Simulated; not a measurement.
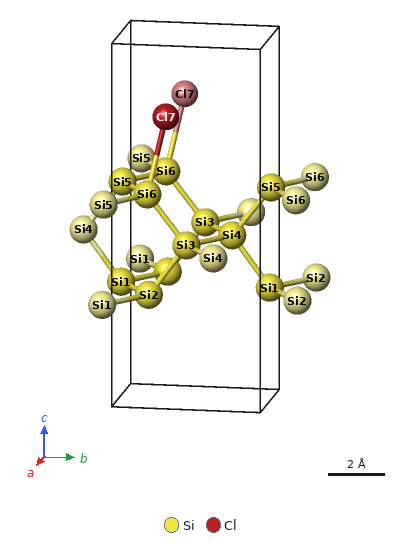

**Figure 1.** The starting structure (ball-and-stick view of the cell of the calculation, with the vacuum cut short, seen slightly off an axis; neighbours outside the cell are drawn fainter; atoms are numbered from 1 in the order of the input). An atom can appear more than once, as a periodic image.

## Geometry relaxation of Si6Cl (part 1 of 3)

Si6Cl (slab, 7 atoms in the cell), computed with DFT PBE, scalar-relativistic, plane waves, PAW, PAW set soft_1, spin-polarised.

The structure derives from an entry of the Crystallography Open Database. The input holds or restrains some coordinates. Forces given for the steps count only the free coordinates. Figures and captions count atoms from 1; the log counts them from 0 in places.

What the program printed:
```
Engine: dft, aarch64-unknown-linux-gnu
Pseudopotentials: kind: paw
Pseudopotential: Si, paw, valence charge 4, recommended cutoff 420 eV (normal), [file]
Pseudopotential: Cl, paw, valence charge 7, recommended cutoff 420 eV (normal), [file]
Functional definition: PBE
  parameter kappa = 0.804
  parameter beta = 0.06672455060314922
  exchange = pbe_x(kappa = kappa, mu = beta*pi^2/3)
  correlation = pbe_c(beta = beta)
Crystal: 7 atoms, lattice volume = 406.653 Å³
Basis set: ecut = 420 eV, 7971 PW (Γ), exchange–correlation on 54×80×270 points (8 copies of the dense FFT grid, shifted against one another)
Bands: 23, of which v1, the nominal top of the filled ones, is band 16 counted from 1 (15 counted from 0)
Symmetry: 1 space group operations
k-points: 18 of 35 (time reversal used)
Non-local potential: Si, projectors of the file, l = 0: 2, l = 1: 2, l = 2: 1
Non-local potential: Cl, projectors of the file, l = 0: 2, l = 1: 2, l = 2: 1
PAW form: soft (Blöchl's): semilocal exchange-correlation on the pseudo side does not see the compensation charge
PAW one-centre angular grid: Si, 110 points (default); XC on 64 Gauss nodes
PAW one-centre angular grid: Cl, 110 points (default); XC on 64 Gauss nodes
Initial density: superposition of atomic densities (neutral atoms: chi_scale 0, normalization atom)
Starting moments: Σ|m| = 1 μB on 1 of 7 sites
Initial wavefunctions: pseudopotential atomic-orbital guess
Functional: x = pbe(κ = 0.804, μ = 0.2195149727645171), c = pbe(β = 0.06672455060314922)
SCF iter   1: F=—  HF=-4891.806062 eV  |F-HF|=—  |Δ(HF+E_count)|=         —  Δρ=1.77e-2 (↑1.23e-2 ↓1.77e-2)  dr2=5.56e0  dr2_m=2.17e-1  M=0.066 μB ∫|m|=0.170 μB  β_m=0.30  ethr=3.10e-3  p=-0.000 e·Å  D=-2.44e-7 V/Å  ΔV_dip=0.00 eV  dr2_dipole=1.76e0  V_vac-E_F(+/−)=6.37/6.37 eV  ⟨swp⟩=11.7  Hψ=6710  notcnv=0  defer=9
efield: sawtooth ramp at fractional position 0.8567 (placed from the atoms, in the widest stretch of the axis that holds none; the zero of the levels goes with the place), width 0.0400; the density the first Hamiltonian is built on has a dipole p = -0.000 e·Å; the dipole correction subtracts the counter field D = -2.44e-7 V/Å, which shifts the + side's vacuum level by +0.00 eV against the − side's; the planar-averaged density in the ramp window peaks in size at 4.7e-6 e/Å³
preconditioner: auto → LDOS  [metal: Δε(μ)=0.011 eV  Ē_g=7.361 eV  σ=0.050 eV  W_gap=0.12  n_scr=38 (ndim 8)  ℏωp=10.1 eV  f_vac=0.491  D(μ)=3.52/eV (n_scr^D=12)]
spin=Collinear: LDOS preconditioning applied to the charge; magnetization (m = ρ↑ − ρ↓) channel mixes plain (no charge-response kernel on spin).
SCF iter   2: F=—  HF=-4891.101147 eV  |F-HF|=—  |Δ(HF+E_count)|=   7.05e-1  Δρ=1.15e-2 (↑8.67e-3 ↓1.15e-2)  dr2=2.37e0  dr2_m=1.03e-1  M=0.047 μB ∫|m|=0.167 μB  β_m=0.30  ethr=3.10e-3  p=-0.115 e·Å  D=-5.12e-2 V/Å  ΔV_dip=0.98 eV  dr2_dipole=7.64e-1  V_vac-E_F(+/−)=6.96/5.98 eV  ⟨swp⟩=2.1  Hψ=1334  notcnv=0  defer=24  κ⁻¹=1.0e0(r=1)
SCF iter   3: F=—  HF=-4890.867306 eV  |F-HF|=—  |Δ(HF+E_count)|=   2.34e-1  Δρ=8.71e-3 (↑7.29e-3 ↓8.71e-3)  dr2=6.67e0  dr2_m=1.43e-2  M=0.445 μB ∫|m|=0.617 μB  β_m=1.00  ethr=3.10e-3  p=-0.324 e·Å  D=-1.44e-1 V/Å  ΔV_dip=2.77 eV  dr2_dipole=2.81e0  V_vac-E_F(+/−)=7.82/5.04 eV  ⟨swp⟩=3.9  Hψ=1785  notcnv=0  defer=31  κ⁻¹=9.3e-3(r=2)
SCF iter   4: F=—  HF=-4890.852457 eV  |F-HF|=—  |Δ(HF+E_count)|=   1.48e-2  Δρ=7.38e-3 (↑6.68e-3 ↓7.38e-3)  dr2=4.49e0  dr2_m=4.11e-3  M=0.408 μB ∫|m|=0.635 μB  β_m=0.30  ethr=3.10e-3  p=-0.303 e·Å  D=-1.35e-1 V/Å  ΔV_dip=2.59 eV  dr2_dipole=1.67e0  V_vac-E_F(+/−)=7.74/5.15 eV  ⟨swp⟩=1.0  Hψ=1088  notcnv=0  defer=62  κ⁻¹=3.9e-4(r=3)
SCF iter   5: F=—  HF=-4890.993770 eV  |F-HF|=—  |Δ(HF+E_count)|=   1.41e-1  Δρ=1.10e-2 (↑8.22e-3 ↓1.10e-2)  dr2=9.72e0  dr2_m=1.04e-2  M=0.538 μB ∫|m|=0.765 μB  β_m=1.00  ethr=3.10e-3  p=-0.338 e·Å  D=-1.50e-1 V/Å  ΔV_dip=2.89 eV  dr2_dipole=4.30e0  V_vac-E_F(+/−)=7.88/4.99 eV  ⟨swp⟩=1.0  Hψ=770  notcnv=0  defer=62  κ⁻¹=3.2e-4(r=4)
SCF iter   6: F=—  HF=-4890.892173 eV  |F-HF|=—  |Δ(HF+E_count)|=   1.02e-1  Δρ=8.80e-3 (↑7.75e-3 ↓8.80e-3)  dr2=7.08e0  dr2_m=1.76e-3  M=0.562 μB ∫|m|=0.799 μB  β_m=1.00  ethr=3.10e-3  p=-0.326 e·Å  D=-1.45e-1 V/Å  ΔV_dip=2.79 eV  dr2_dipole=3.06e0  V_vac-E_F(+/−)=7.80/5.02 eV  ⟨swp⟩=1.0  Hψ=877  notcnv=0  defer=62  κ⁻¹=2.3e-4(r=5)
SCF iter   7: F=—  HF=-4890.642150 eV  |F-HF|=—  |Δ(HF+E_count)|=   2.50e-1  Δρ=5.73e-3 (↑5.73e-3 ↓2.65e-3)  dr2=1.70e0  dr2_m=1.23e-2  M=0.334 μB ∫|m|=0.620 μB  β_m=0.30  ethr=3.10e-3  p=-0.316 e·Å  D=-1.40e-1 V/Å  ΔV_dip=2.70 eV  dr2_dipole=7.06e-1  V_vac-E_F(+/−)=7.64/4.94 eV  ⟨swp⟩=1.0  Hψ=925  notcnv=0  defer=62  κ⁻¹=3.7e-5(r=6)
SCF iter   8: F=—  HF=-4890.594436 eV  |F-HF|=—  |Δ(HF+E_count)|=   4.77e-2  Δρ=5.67e-3 (↑3.92e-3 ↓5.67e-3)  dr2=5.66e-2  dr2_m=8.23e-2  M=0.047 μB ∫|m|=0.278 μB  β_m=0.30  ethr=3.10e-3  p=-0.301 e·Å  D=-1.34e-1 V/Å  ΔV_dip=2.58 eV  dr2_dipole=1.80e-2  V_vac-E_F(+/−)=7.51/4.93 eV  ⟨swp⟩=1.0  Hψ=951  notcnv=0  defer=62  κ⁻¹=2.4e-5(r=7)
SCF iter   9: F=—  HF=-4890.654167 eV  |F-HF|=—  |Δ(HF+E_count)|=   5.97e-2  Δρ=5.85e-3 (↑2.56e-3 ↓5.85e-3)  dr2=2.62e-1  dr2_m=6.43e-2  M=-0.003 μB ∫|m|=0.180 μB  β_m=0.30  ethr=1.83e-4  p=-0.291 e·Å  D=-1.29e-1 V/Å  ΔV_dip=2.49 eV  dr2_dipole=1.26e-1  V_vac-E_F(+/−)=7.41/4.93 eV  ⟨swp⟩=2.2  Hψ=1286  notcnv=0  defer=64  κ⁻¹=1.1e-5(r=8)
SCF iter  10: F=—  HF=-4890.667024 eV  |F-HF|=—  |Δ(HF+E_count)|=   1.29e-2  Δρ=3.75e-3 (↑2.27e-3 ↓3.75e-3)  dr2=7.43e-2  dr2_m=3.34e-2  M=-0.004 μB ∫|m|=0.167 μB  β_m=0.30  ethr=1.83e-4  p=-0.308 e·Å  D=-1.37e-1 V/Å  ΔV_dip=2.64 eV  dr2_dipole=3.66e-2  V_vac-E_F(+/−)=7.49/4.85 eV  ⟨swp⟩=1.5  Hψ=1151  notcnv=0  defer=64  κ⁻¹=1.1e-5(r=8)
SCF iter  11: F=—  HF=-4890.679610 eV  |F-HF|=—  |Δ(HF+E_count)|=   1.26e-2  Δρ=2.83e-3 (↑1.73e-3 ↓2.83e-3)  dr2=4.47e-2  dr2_m=1.91e-2  M=-0.007 μB ∫|m|=0.142 μB  β_m=0.30  ethr=1.83e-4  p=-0.313 e·Å  D=-1.39e-1 V/Å  ΔV_dip=2.68 eV  dr2_dipole=2.17e-2  V_vac-E_F(+/−)=7.52/4.84 eV  ⟨swp⟩=1.1  Hψ=972  notcnv=0  defer=64  κ⁻¹=1.5e-5(r=8)
SCF iter  12: F=—  HF=-4890.685161 eV  |F-HF|=—  |Δ(HF+E_count)|=   5.55e-3  Δρ=1.85e-3 (↑1.44e-3 ↓1.85e-3)  dr2=9.30e-3  dr2_m=1.00e-2  M=-0.005 μB ∫|m|=0.131 μB  β_m=0.30  ethr=1.44e-4  p=-0.321 e·Å  D=-1.43e-1 V/Å  ΔV_dip=2.74 eV  dr2_dipole=4.67e-3  V_vac-E_F(+/−)=7.56/4.82 eV  ⟨swp⟩=1.1  Hψ=768  notcnv=0  defer=64
Mixer restart at iter 12: flushing history
spin-set hold released at iteration 12 (site moments contracting): the magnetisation degrees of freedom join the quasi-Newton model from the next iteration; the mixer history was flushed
SCF iter  13: F=—  HF=-4890.689411 eV  |F-HF|=—  |Δ(HF+E_count)|=   4.25e-3  Δρ=1.49e-3 (↑1.11e-3 ↓1.49e-3)  dr2=5.93e-3  dr2_m=6.21e-3  M=-0.009 μB ∫|m|=0.111 μB  β_m=0.58  ethr=3.00e-5  p=-0.324 e·Å  D=-1.44e-1 V/Å  ΔV_dip=2.77 eV  dr2_dipole=2.86e-3  V_vac-E_F(+/−)=7.59/4.81 eV  ⟨swp⟩=1.7  Hψ=901  notcnv=0  defer=64
density mixer auto → msr1: a metal under ldos (density of states about μ 1.00 of a free-electron gas's, 38 screened modes)
SCF iter  14: F=—  HF=-4890.696353 eV  |F-HF|=—  |Δ(HF+E_count)|=   6.94e-3  Δρ=2.02e-4 (↑2.02e-4 ↓1.24e-4)  dr2=2.96e-4  dr2_m=9.01e-5  M=-0.013 μB ∫|m|=0.039 μB  β_m=0.65  ethr=1.91e-5  p=-0.333 e·Å  D=-1.48e-1 V/Å  ΔV_dip=2.85 eV  dr2_dipole=1.18e-4  V_vac-E_F(+/−)=7.64/4.79 eV  ⟨swp⟩=2.0  Hψ=1388  notcnv=0  defer=64
SCF iter  15: F=—  HF=-4890.696461 eV  |F-HF|=—  |Δ(HF+E_count)|=   1.08e-4  Δρ=1.02e-4 (↑9.47e-5 ↓1.02e-4)  dr2=8.63e-6  dr2_m=3.49e-5  M=-0.012 μB ∫|m|=0.029 μB  β_m=0.83  ethr=9.55e-7  p=-0.333 e·Å  D=-1.48e-1 V/Å  ΔV_dip=2.85 eV  dr2_dipole=1.13e-6  V_vac-E_F(+/−)=7.64/4.79 eV  ⟨swp⟩=2.2  Hψ=1391  notcnv=0  defer=64
SCF iter  16: F=—  HF=-4890.696547 eV  |F-HF|=—  |Δ(HF+E_count)|=   8.56e-5  Δρ=5.39e-5 (↑5.39e-5 ↓3.29e-5)  dr2=1.64e-5  dr2_m=6.60e-6  M=-0.009 μB ∫|m|=0.017 μB  β_m=0.91  ethr=2.78e-8  p=-0.333 e·Å  D=-1.48e-1 V/Å  ΔV_dip=2.85 eV  dr2_dipole=5.51e-6  V_vac-E_F(+/−)=7.64/4.79 eV  ⟨swp⟩=18.2  Hψ=6032  notcnv=0
SCF iter  17: F=—  HF=-4890.696568 eV  |F-HF|=—  |Δ(HF+E_count)|=   2.15e-5  Δρ=2.53e-5 (↑1.51e-5 ↓2.53e-5)  dr2=1.07e-5  dr2_m=9.40e-7  M=-0.006 μB ∫|m|=0.009 μB  β_m=0.83  ethr=2.78e-8  p=-0.333 e·Å  D=-1.48e-1 V/Å  ΔV_dip=2.85 eV  dr2_dipole=1.25e-6  V_vac-E_F(+/−)=7.64/4.79 eV  ⟨swp⟩=5.5  Hψ=4286  notcnv=0
SCF iter  18: F=—  HF=-4890.696570 eV  |F-HF|=—  |Δ(HF+E_count)|=   1.71e-6  Δρ=1.05e-5 (↑7.33e-6 ↓1.05e-5)  dr2=1.50e-6  dr2_m=2.26e-7  M=-0.005 μB ∫|m|=0.007 μB  β_m=0.82  ethr=2.78e-8  p=-0.333 e·Å  D=-1.48e-1 V/Å  ΔV_dip=2.85 eV  dr2_dipole=5.24e-7  V_vac-E_F(+/−)=7.64/4.79 eV  ⟨swp⟩=6.1  Hψ=3743  notcnv=0
SCF iter  19: F=—  HF=-4890.696571 eV  |F-HF|=—  |Δ(HF+E_count)|=   8.85e-7  Δρ=4.98e-6 (↑4.51e-6 ↓4.98e-6)  dr2=1.15e-7  dr2_m=7.79e-8  M=-0.004 μB ∫|m|=0.007 μB  β_m=0.91  ethr=4.83e-9  p=-0.333 e·Å  D=-1.48e-1 V/Å  ΔV_dip=2.85 eV  dr2_dipole=3.93e-8  V_vac-E_F(+/−)=7.64/4.79 eV  ⟨swp⟩=5.6  Hψ=3081  notcnv=0
SCF iter  20: F=—  HF=-4890.696571 eV  |F-HF|=—  |Δ(HF+E_count)|=   5.00e-7  Δρ=3.22e-6 (↑3.17e-6 ↓3.22e-6)  dr2=3.60e-8  dr2_m=3.54e-8  M=-0.003 μB ∫|m|=0.006 μB  β_m=0.95  ethr=3.70e-10  p=-0.333 e·Å  D=-1.48e-1 V/Å  ΔV_dip=2.85 eV  dr2_dipole=8.12e-9  V_vac-E_F(+/−)=7.64/4.79 eV  ⟨swp⟩=4.3  Hψ=2615  notcnv=0
SCF iter  21: F=—  HF=-4890.696572 eV  |F-HF|=—  |Δ(HF+E_count)|=   2.99e-7  Δρ=2.08e-6 (↑1.99e-6 ↓2.08e-6)  dr2=3.06e-8  dr2_m=1.24e-8  M=-0.002 μB ∫|m|=0.005 μB  β_m=0.88  ethr=1.16e-10  p=-0.333 e·Å  D=-1.48e-1 V/Å  ΔV_dip=2.85 eV  dr2_dipole=1.37e-10  V_vac-E_F(+/−)=7.64/4.79 eV  ⟨swp⟩=4.5  Hψ=2539  notcnv=0
SCF iter  22: F=-4890.696572 eV  HF=-4890.696572 eV  |F-HF|=9.18e-9  |Δ(HF+E_count)|=   1.19e-7  Δρ=1.25e-6 (↑1.14e-6 ↓1.25e-6)  dr2=5.87e-9  dr2_m=4.79e-9  M=-0.002 μB ∫|m|=0.004 μB  ethr=9.88e-11  p=-0.333 e·Å  D=-1.48e-1 V/Å  ΔV_dip=2.85 eV  dr2_dipole=6.71e-10  V_vac-E_F(+/−)=7.64/4.79 eV  ⟨swp⟩=4.3  Hψ=2671  notcnv=0
WARN: the starting moments were not kept: the SCF closed with an absolute magnetisation of 4.4e-3 μB, where they sum to 1 μB in size (1 site). That is at most 0.1 of that sum. Measured as dr2_m measures the in/out step, that magnetisation stands 1.0e-6 eV from none, at or under the dr2_threshold of 1.6e-5 eV: it is no larger than a step whose dr2_m would equal this threshold. The system may hold no moment; this SCF shows only that its start led to no more than that. To try another start: raise the starting moments (crystal.atoms[].spin, magnetization.per_species, magnetization.initial_magnetization, or on a non-collinear deck that types none of these the spinor_matrix: blocks that start its atoms; where the total moment is fixed, keep their sum and leave initial_magnetization as it is; typed ones take the place of any that the run laid by itself, positive ones on a crystal's lanthanoids without a Hubbard term where scf.initial_density.shell_occupations: [] is typed) or, if the notice of its spin-set hold's release reads "site moments contracting" or "site moments show no strong build", lengthen the hold (scf.mixing.spin_hold: { on: { confirm: 4 } }). Each may lead to a state that holds a moment. A second SCF, from the converged charge density, with the starting moments and any scf.initial_density.shell_occupations laid on it anew, would have followed, and was not run: the deck does not ask for one (magnetization.retry_lost_moments is false, the default). To let it run, set magnetization.retry_lost_moments: true and run the deck again, where that key's refused combinations let it; where memory then withholds it, that run's warning says so.
SCF 1 converged in 22 iterations: F = -4890.696572 eV  dr2 = 5.87e-9
  greatest PAW one-centre occupation: 0.911 electrons in one spin orbital (limit 2), on the Cl atom at site 6 (counted from 0), in its partial waves of l = 0
relax step   1: F+E_penalty+E_count = -4890.69657180 eV  Δ(F+E_penalty+E_count) = +0.000e0 eV  max|allowed force component| = 2.190e0 eV/Å  Δτ_max = 0.0000 Å  (22 SCF iters, dr2 threshold 1.56e-5 eV, accepted)
Initial density: handed on by an earlier stage of this run
Starting moments: Σ|m| = 1 μB on 1 of 7 sites; this step starts from the density that it was given
Initial wavefunctions: those handed on with the density
iter 1 solved again at ethr=7.20e-4 eV; its pass at ethr=3.10e-3 eV (dr2=2.23e-1 eV) is discarded
```

The PBE relaxation behind this (7 atoms in its input) took 2.8 min of wall time on 2 threads of Arm Neoverse V2, with a peak memory of 0.72 GiB. The command was `dft run input.yaml --threads 2 --pin off --max-ram 6144MiB --backend cpu --events-out ev --progress --plain --runs-dir out`. The host was shared, and the program was a development build.
